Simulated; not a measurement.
# V_N (site 2) in Be3N2 (P6_3/mmc), charge +1

Wanted: the geometry of V_N (site 2) at charge +1 in Be3N2 (P6_3/mmc), and the states that it brings. We take a cell of 120 host atoms with 1 N taken out.

Main program and level: unnamed code; plane-wave PAW DFT, PBEsol and r2SCAN; relaxation and single points of a defect supercell at fixed charge in a uniform background.

## Step 1: The structure

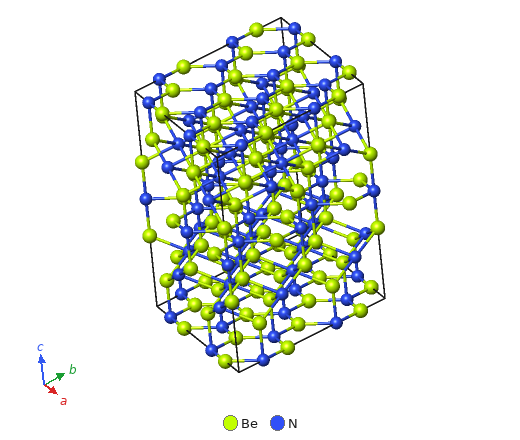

Start, viewed slightly off an axis; beryllium green, nitrogen blue. Some periodic images of atoms are drawn too.

The cell holds 119 atoms: 72 Be and 47 N. Its edges and angles: a = 9.829 Å, b = 9.829 Å, c = 9.710 Å, α = 90.0°, β = 90.0°, γ = 120.0°. It derives from Be3N2 (space group P6_3/mmc). Nearest the centre at fractional (0.500, 0.667, 0.750): Be106 at 1.64 Å, Be48 at 1.64 Å, Be107 at 1.64 Å, Be97 at 1.67 Å, Be94 at 1.67 Å, N118 at 2.84 Å, N30 at 2.84 Å, N119 at 2.84 Å. The cell carries charge +1.

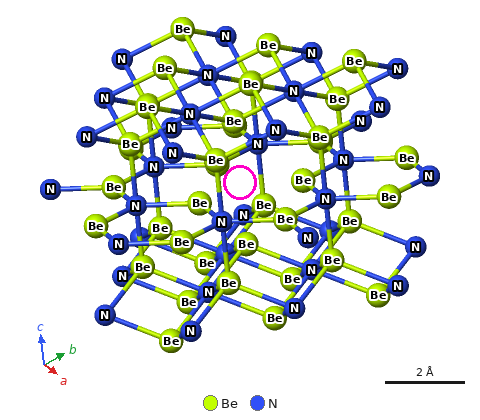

The atoms within 5 Å of the centre. A ring marks the centre wherever it is empty.

The host's dielectric constants go in as inputs: (4.54, 4.54, 5.47) for the electrons alone, (11.71, 11.71, 32.82) with the ions, from a response run on this crystal (DFPT, PBEsol) at that run's own cell.

The cell's shortest repeat is 9.7 Å.

## Step 2: Relaxation, PBEsol

Each atom starts 0.05 Å or so off its site in a random direction: a symmetric start keeps its symmetry, and would miss off-centre moves and Jahn–Teller distortions. Forces are taken at one point at (¼, ¼, ¼). The cell holds 1 electron fewer than the neutral one, with a uniform background that keeps it neutral on the whole.

qp1.relax/input.yaml reads:

```yaml
crystal:
  lattice:
    - [4.25594168, 2.45716908, 0.0]
    - [-4.25594168, 2.45716908, 0.0]
    - [0.0, 0.0, 9.71005664]
  atoms:
    - { symbol: Be, position: [0.0, 0.66666667, 0.07824696] }
    - { symbol: Be, position: [0.33333333, 0.33333333, 0.07824696] }
    - { symbol: Be, position: [0.66666667, 0.0, 0.07824696] }
    - { symbol: Be, position: [0.0, 0.33333333, 0.57824696] }
    - { symbol: Be, position: [0.33333333, 0.0, 0.57824696] }
    - { symbol: Be, position: [0.66666667, 0.66666667, 0.57824696] }
    - { symbol: Be, position: [0.0, 0.33333333, 0.92175304] }
    - { symbol: Be, position: [0.33333333, 0.0, 0.92175304] }
    - { symbol: Be, position: [0.66666667, 0.66666667, 0.92175304] }
    - { symbol: Be, position: [0.0, 0.66666667, 0.42175304] }
    - { symbol: Be, position: [0.33333333, 0.33333333, 0.42175304] }
    - { symbol: Be, position: [0.66666667, 0.0, 0.42175304] }
    - { symbol: Be, position: [0.0, 0.0, 0.25] }
    - { symbol: Be, position: [0.33333333, 0.66666667, 0.25] }
    - { symbol: Be, position: [0.66666667, 0.33333333, 0.25] }
    - { symbol: Be, position: [0.0, 0.0, 0.75] }
    - { symbol: Be, position: [0.33333333, 0.66666667, 0.75] }
    - { symbol: Be, position: [0.66666667, 0.33333333, 0.75] }
    - { symbol: "N", position: [0.0, 0.0, 0.0] }
    - { symbol: "N", position: [0.33333333, 0.66666667, 0.0] }
    - { symbol: "N", position: [0.66666667, 0.33333333, 0.0] }
    - { symbol: "N", position: [0.0, 0.0, 0.5] }
    - { symbol: "N", position: [0.33333333, 0.66666667, 0.5] }
    - { symbol: "N", position: [0.66666667, 0.33333333, 0.5] }
    - { symbol: "N", position: [0.0, 0.66666667, 0.25] }
    - { symbol: "N", position: [0.33333333, 0.33333333, 0.25] }
    - { symbol: "N", position: [0.66666667, 0.0, 0.25] }
    - { symbol: "N", position: [0.0, 0.33333333, 0.75] }
    - { symbol: "N", position: [0.33333333, 0.0, 0.75] }
    - { symbol: "N", position: [0.66666667, 0.66666667, 0.75] }
  supercell: [2, 2, 1]
  defects: [{ vacancy: 117 }]
total_charge: 1
basis:
  ecutwfc: 420
  xc_grid: 2
hamiltonian:
  xc: pbesol
kpoints:
  mp_grid: { grid: [1, 1, 1], shift: [0.25, 0.25, 0.25] }
scf:
  occupations: { method: fixed }
  max_iter: 100
output:
  forces: true
  charged_corrections:
    epsilon: [4.54, 4.54, 5.47]
    static_epsilon: [11.71, 11.71, 32.82]
relax:
  f_tol: 0.02
  max_steps: 80
  random_displacement: { amplitude: 0.05, seed: 573 }
checkpoint:
  write: "../qp1.relax.run"
  compress: false
  write_wavefunctions: true
  write_every: 100000
```

Started as:

```sh
> dft run input.yaml --threads 4 --pin off --max-ram 7536MiB --backend cpu --events-out ev --progress --plain --runs-dir out
```

Numbers of over 12 decimals in the logs are rounded to 6 here.

The program printed:

```text
[... repeated set-up lines and file paths are left out, and long positions are rounded to six places ...]
Engine: dft, aarch64-unknown-linux-gnu
Pseudopotentials: kind: paw
Pseudopotential: Be, paw, valence charge 2, recommended cutoff 420 eV (normal), Be.paw
Pseudopotential: N, paw, valence charge 5, recommended cutoff 420 eV (normal), N.paw
Functional definition: PBEsol
  exchange = pbesol_x
  correlation = pbesol_c
Crystal: 119 atoms, lattice volume = 812.349 Å³
Basis set: ecut = 420 eV, 15933 PW (Γ), exchange–correlation on 144×144×144 points (8 copies of the dense FFT grid, shifted against one another)
Bands: 308, of which v1, the nominal top of the filled ones, is band 189 counted from 1 (188 counted from 0)
Symmetry: 1 space group operations
k-points: 1
Non-local potential: Be, projectors of the file, l = 0: 2, l = 1: 2, l = 2: 1
Non-local potential: N, projectors of the file, l = 0: 2, l = 1: 2, l = 2: 1
PAW form: soft (Blöchl's): semilocal exchange-correlation on the pseudo side does not see the compensation charge
PAW frozen core: Be, regenerated for the run's functional, and the local potential with it (the file was generated under x = pbe(κ = 0.804, μ = 0.219515), c = pbe(β = 0.066725))
PAW frozen core: N, regenerated for the run's functional, and the local potential with it (the file was generated under x = pbe(κ = 0.804, μ = 0.219515), c = pbe(β = 0.066725))
PAW one-centre angular grid: Be, 110 points (default); XC on 64 Gauss nodes
PAW one-centre angular grid: N, 110 points (default); XC on 64 Gauss nodes
Initial density: superposition of atomic densities (neutral atoms scaled as one to the charged cell's electrons: chi_scale 0, normalization atom), corrected by the library's trained network
Initial wavefunctions: pseudopotential atomic-orbital guess
Functional: x = pbesol(κ = 0.804, μ = 0.123457), c = pbesol(β = 0.046)
SCF iter   1: F=—  HF=-24430.339528 eV  |F-HF|=—  |Δ(HF+E_count)|=         —  Δρ=6.22e-3  dr2=6.05e-1  ethr=1.77e-3  ⟨swp⟩=6.0  Hψ=1145  notcnv=0  defer=113
preconditioner: auto → Resta (q_TF=auto, 2.402 Å⁻¹)  ε∞=3.7  [insulator: Δε(μ)=3.298 eV  Ē_g=15.353 eV  n_scr=198 (ndim 8)  ℏωp=25.3 eV  f_vac=0.000  ε∞_Penn≈3.7]
SCF iter   2: F=—  HF=-24430.191467 eV  |F-HF|=—  |Δ(HF+E_count)|=   1.48e-1  Δρ=2.25e-3  dr2=1.03e-1  ethr=1.60e-4  ⟨swp⟩=4.0  Hψ=461  notcnv=0  defer=117
SCF iter   3: F=—  HF=-24430.157365 eV  |F-HF|=—  |Δ(HF+E_count)|=   3.41e-2  Δρ=9.89e-4  dr2=1.07e-2  ethr=2.73e-5  ⟨swp⟩=5.0  Hψ=305  notcnv=0  defer=117
SCF iter   4: F=—  HF=-24430.153461 eV  |F-HF|=—  |Δ(HF+E_count)|=   3.90e-3  Δρ=2.88e-4  dr2=7.22e-4  ethr=2.83e-6  ⟨swp⟩=3.0  Hψ=376  notcnv=0  defer=117
SCF iter   5: F=—  HF=-24430.153467 eV  |F-HF|=—  |Δ(HF+E_count)|=   5.17e-6  Δρ=1.09e-4  dr2=8.70e-5  ethr=1.91e-7  ⟨swp⟩=2.0  Hψ=452  notcnv=0  defer=117
SCF iter   6: F=-24430.153448 eV  HF=-24430.153448 eV  |F-HF|=2.84e-8  |Δ(HF+E_count)|=   1.90e-5  Δρ=2.64e-5  dr2=3.58e-6  ethr=2.65e-9  ⟨swp⟩=2.0  Hψ=884  notcnv=0
SCF 1 converged in 6 iterations: F = -24430.153448 eV  dr2 = 3.58e-6
  greatest PAW one-centre occupation: 0.791 electrons in one spin orbital (limit 2), on the N atom at site 85 (counted from 0), in its partial waves of l = 0
relax step   1: F+E_penalty+E_count = -24430.15344770 eV  Δ(F+E_penalty+E_count) = +0.000e0 eV  max|allowed force component| = 2.173e0 eV/Å  Δτ_max = 0.0000 Å  (6 SCF iters, dr2 threshold 1.00e-5 eV, accepted)
[... the SCF cycles and remarks between the steps are left out from here to the last step ...]
relax step   2: F+E_penalty+E_count = -24432.28903865 eV  Δ(F+E_penalty+E_count) = -2.136e0 eV  max|allowed force component| = 1.168e0 eV/Å  Δτ_max = 0.0579 Å  (5 SCF iters, dr2 threshold 1.00e-4 eV, accepted)
relax step   3: F+E_penalty+E_count = -24433.24606826 eV  Δ(F+E_penalty+E_count) = -9.570e-1 eV  max|allowed force component| = 4.610e-2 eV/Å  Δτ_max = 0.0968 Å  (6 SCF iters, dr2 threshold 8.52e-5 eV, accepted)
relax step   4: F+E_penalty+E_count = -24433.24606893 eV  Δ(F+E_penalty+E_count) = -6.680e-7 eV  max|allowed force component| = 4.622e-2 eV/Å  Δτ_max = 0.0000 Å  (4 SCF iters, accepted)
relax step   5: F+E_penalty+E_count = -24433.25149848 eV  Δ(F+E_penalty+E_count) = -5.430e-3 eV  max|allowed force component| = 5.716e-2 eV/Å  Δτ_max = 0.0911 Å  (7 SCF iters, accepted)
relax step   6: F+E_penalty+E_count = -24433.25834933 eV  Δ(F+E_penalty+E_count) = -6.851e-3 eV  max|allowed force component| = 2.633e-1 eV/Å  Δτ_max = 0.2000 Å  (6 SCF iters, dr2 threshold 3.27e-6 eV, accepted)
relax step   7: F+E_penalty+E_count = -24433.26961001 eV  Δ(F+E_penalty+E_count) = -1.126e-2 eV  max|allowed force component| = 6.631e-2 eV/Å  Δτ_max = 0.0767 Å  (5 SCF iters, dr2 threshold 6.93e-5 eV, accepted)
relax step   8: F+E_penalty+E_count = -24433.27784540 eV  Δ(F+E_penalty+E_count) = -8.235e-3 eV  max|allowed force component| = 3.160e-2 eV/Å  Δτ_max = 0.0514 Å  (7 SCF iters, accepted)
relax step   9: F+E_penalty+E_count = -24433.27834975 eV  Δ(F+E_penalty+E_count) = -5.044e-4 eV  max|allowed force component| = 3.086e-2 eV/Å  Δτ_max = 0.0437 Å  (7 SCF iters, accepted)
SCF iter   1: F=—  HF=-24433.279487 eV  |F-HF|=—  |Δ(HF+E_count)|=         —  Δρ=4.96e-4  dr2=2.41e-3  ethr=9.25e-6  ⟨swp⟩=6.0  Hψ=577  notcnv=0  defer=117
SCF iter   2: F=—  HF=-24433.278900 eV  |F-HF|=—  |Δ(HF+E_count)|=   5.87e-4  Δρ=2.60e-4  dr2=6.41e-4  ethr=6.37e-7  ⟨swp⟩=1.0  Hψ=316  notcnv=0  defer=116
SCF iter   3: F=—  HF=-24433.278708 eV  |F-HF|=—  |Δ(HF+E_count)|=   1.93e-4  Δρ=9.87e-5  dr2=8.16e-5  ethr=1.70e-7  ⟨swp⟩=2.0  Hψ=370  notcnv=0  defer=115
SCF iter   4: F=—  HF=-24433.279649 eV  |F-HF|=—  |Δ(HF+E_count)|=   9.41e-4  Δρ=1.58e-5  dr2=1.57e-6  ethr=2.16e-8  ⟨swp⟩=2.0  Hψ=379  notcnv=0  defer=115
SCF iter   5: F=—  HF=-24433.279648 eV  |F-HF|=—  |Δ(HF+E_count)|=   2.27e-7  Δρ=6.07e-6  dr2=2.41e-7  ethr=4.16e-10  ⟨swp⟩=2.0  Hψ=382  notcnv=0  defer=115
SCF iter   6: F=-24433.279648 eV  HF=-24433.279648 eV  |F-HF|=7.64e-10  |Δ(HF+E_count)|=   5.78e-8  Δρ=1.56e-6  dr2=9.92e-9  ethr=2.65e-11  ⟨swp⟩=3.0  Hψ=690  notcnv=0
SCF 10 converged in 6 iterations: F = -24433.279648 eV  dr2 = 9.92e-9
relax step  10: F+E_penalty+E_count = -24433.27964828 eV  Δ(F+E_penalty+E_count) = -1.299e-3 eV  max|allowed force component| = 5.082e-3 eV/Å  Δτ_max = 0.0178 Å  (6 SCF iters, accepted)
NSCF: frozen V_eff on 1 k-points
the band table was solved once a step of the walk had ended and its energy, with any forces and stress, was formed, with the checks that follow a solve (1662 applications of the Hamiltonian). They found nothing against the state; [...]
SCF converged after 6 iterations
Free energy (F): -24433.279648 eV
Harris-Foulkes:  -24433.279648 eV  (|F-HF|=7.64e-10)
Internal energy: -24433.279648 eV  (E = F + TS)
E sigma→0 (E₀):  -24433.279648 eV
Fermi energy:    7.928620 eV
--- Per-component energies (eV) ---
  E_band       = 634.212909
  E_kinetic    = 7809.697767
  E_local      = -9771.579661  (includes V_loc(G=0)·N_el)
  E_nonlocal   = 2470.210262
  E_hartree    = 3142.856258
  E_xc         = -4262.442646
  E_vxc        = -5139.983421  (∫ρ·V_xc dr)
  E_paw        = -9896.030780  (= ΣΔE_a)
  E_vpaw       = -1019.849696  (= ΣTr[D̂ρ^β])
  E_aug_tail   = 0.004527  (compensation charges beyond the density's cutoff)
  E_ewald      = -13928.002276
  E_core_change = 2.006900  (= ΣΔE_core)
  E_smearing   = -0.000000  (= −TS)
  E_closure    = 0.000000  (closes the sum)
  E_deformation_potential = 18.551368  (in the stress; not in F)
  Σ components = -24433.279648   (vs F -24433.279648, Δ=0.00e0)
--- Forces (eV/Å), atoms counted from 1 ---
  atom   1  Be    -0.00043972     0.00131259    -0.00021972
  atom   2  Be     0.00031731     0.00085677    -0.00030237
  [... 27 atoms left out ...]
  atom  30  N     -0.00028218     0.00220837    -0.00122567
  [... 17 atoms left out ...]
  atom  48  Be    -0.00104359    -0.00123837     0.00012730
  [... 10 atoms left out ...]
  atom  59  N     -0.00000117     0.00262950    -0.00057209
  atom  60  N     -0.00024507     0.00047118     0.00076721
  [... 33 atoms left out ...]
  atom  94  Be    -0.00037923     0.00060721     0.00329902
  [... 2 atoms left out ...]
  atom  97  Be     0.00032848    -0.00115660     0.00023232
  [... 8 atoms left out ...]
  atom 106  Be     0.00036165    -0.00154505     0.00051143
  atom 107  Be    -0.00008602    -0.00223017    -0.00508185
  [... 10 atoms left out ...]
  atom 118  N      0.00110225     0.00034216    -0.00028828
  atom 119  N      0.00102933    -0.00072629     0.00180037
  max |Σ_I F_I| component: 2.82e-5 eV/Å
--- Charged-cell corrections in eV (Makov–Payne, q = +1.000 e, ε = [11.710, 11.710, 32.820]) ---
  F (periodic)     = -24433.279648  (uncorrected; the corrections below are reported, never added to it)
  E_corr1          = +0.124288  (monopole, q²α_M/2ε̄L, of the cell on which ε is isotropic)
  F Makov-Payne    = -24433.155360  (F + E_corr1; no measured alignment; for a localised charge, not one spread in a band: unchecked)
  no potential alignment in this run, which stands beside a crystal: run the host's input off dft write-host-input, and read the two finished runs by dft place-levels (neither reads a slab, a wire or a sheet, whose cell leaves a vacuum)
--- Band table (eV) ---
  k-point 0: bands = ["-8.2676", "-7.9947", "-7.9703", "-7.9521", [... 300 left out ...] "19.3290", "19.3448", "19.4408", "19.4443"]
--- Relaxed structure (10 steps of the walk, 10 accepted, 0 SCFs on fresh bases) ---
  F+E_penalty+E_count = -24433.27964828 eV   max|allowed force component| = 5.082e-3 eV/Å
  atoms:
    - { symbol: Be, position: [0.002138, 0.334336, 0.078145] }
    - { symbol: Be, position: [0.167380, 0.169172, 0.078149] }
    [... 27 atoms left out ...]
    - { symbol: N, position: [0.334239, 0.336791, 0.749593] }
    [... 17 atoms left out ...]
    - { symbol: Be, position: [0.335869, 0.666576, 0.729174] }
    [... 10 atoms left out ...]
    - { symbol: N, position: [0.169787, 0.501241, 0.749597] }
    - { symbol: N, position: [0.335306, 0.831971, 0.750142] }
    [... 33 atoms left out ...]
    - { symbol: Be, position: [0.506720, 0.673739, 0.566270] }
    [... 2 atoms left out ...]
    - { symbol: Be, position: [0.492492, 0.659493, 0.933783] }
    [... 8 atoms left out ...]
    - { symbol: Be, position: [0.499575, 0.502853, 0.729068] }
    - { symbol: Be, position: [0.663614, 0.830620, 0.773315] }
    [... 10 atoms left out ...]
    - { symbol: N, position: [0.664966, 0.502312, 0.750143] }
    - { symbol: N, position: [0.829469, 0.831068, 0.750073] }
```

Elapsed: 1.9 min, on 4 threads of Arm Neoverse V2, shared host; peak memory 1.7 GiB.

Step by step:

```csv
step,energy less that of the first step (eV),largest force component (eV/Å)
1,0.0000,2.1727
2,-2.1356,1.1678
3,-3.0926,0.0461
4,-3.0926,0.0462
5,-3.0981,0.0572
6,-3.1049,0.2633
7,-3.1162,0.0663
8,-3.1244,0.0316
9,-3.1249,0.0309
10,-3.1262,0.0051
```

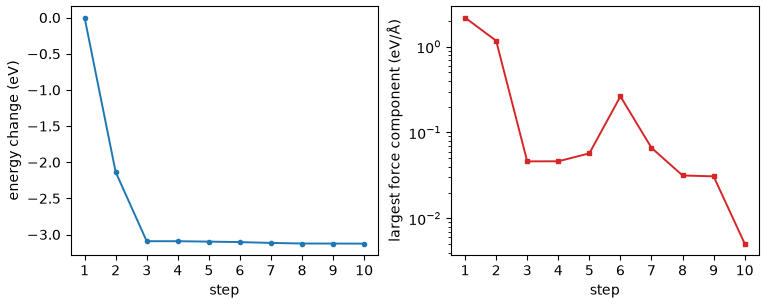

Energy and largest force along the relaxation.

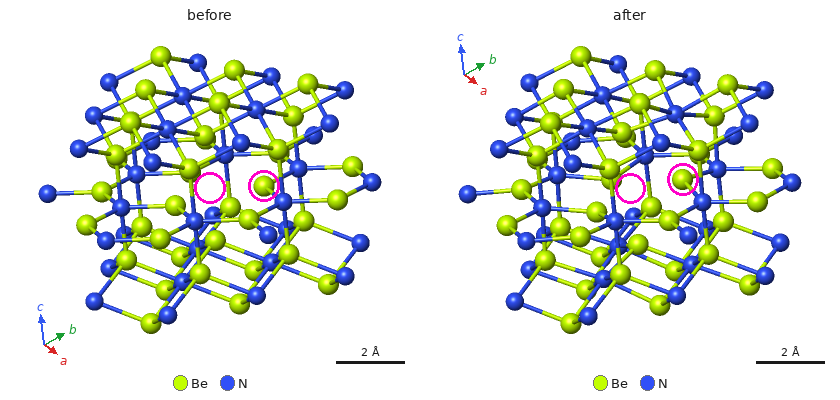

Before and after: the atoms that start within 5 Å of the centre. Be107, which moves most, is ringed if it is among them. A ring with no atom in it marks the empty centre.

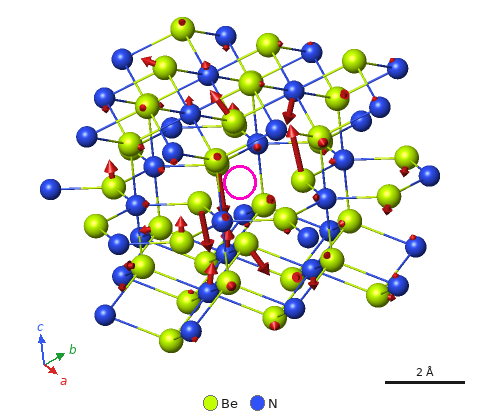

Displacements in the relaxation from the typed sites near the centre, exaggerated, the mean shift taken out; the longest in the cell stands for 0.23 Å. A ring marks the centre wherever it is empty.

The atoms that moved most (Å, from the sites as typed, ahead of the random displacement, the mean shift of all atoms taken out):

```csv
atom,dx,dy,dz,length
Be107,0.000,-0.027,0.226,0.228
Be106,-0.025,0.013,-0.203,0.205
Be48,0.025,0.013,-0.202,0.204
Be97,0.000,-0.071,0.117,0.136
Be94,0.000,0.069,-0.116,0.135
N110,0.000,-0.037,-0.123,0.129
Be104,0.000,-0.003,0.128,0.128
N112,-0.019,0.020,0.101,0.105
```

The largest force component ends at 0.0051 eV/Å, within the tolerance of 0.02 eV/Å. The energy fell by 3.13 eV, counted from the randomly displaced start.

The atoms nearest to the centre after the run:

```csv
atom,distance (Å)
Be106,1.621
Be48,1.625
Be107,1.626
Be94,1.785
Be97,1.786
N118,2.803
N119,2.804
N110,2.805
N89,2.807
N30,2.808
N60,2.809
N59,2.811
N112,2.829
N54,2.833
```

(Part 1 of 2 ends here.)

[Logs are printed without paths, hosts, clocks, repeated set-up lines and the standing remarks that a program may print on its own settings, such as how far it seeks lower states.]

[Hosts, paths, dates, database ids (printed as entryN), source tags and the programs' standing remarks are cut or masked in the printed files.]

[A defect's name tells the site on which it was built; relaxed atoms can leave that site.]

[For some hosts the program warned that the k-mesh of the response run may be too coarse for force constants and the static dielectric constant; such warnings are not shown here.]
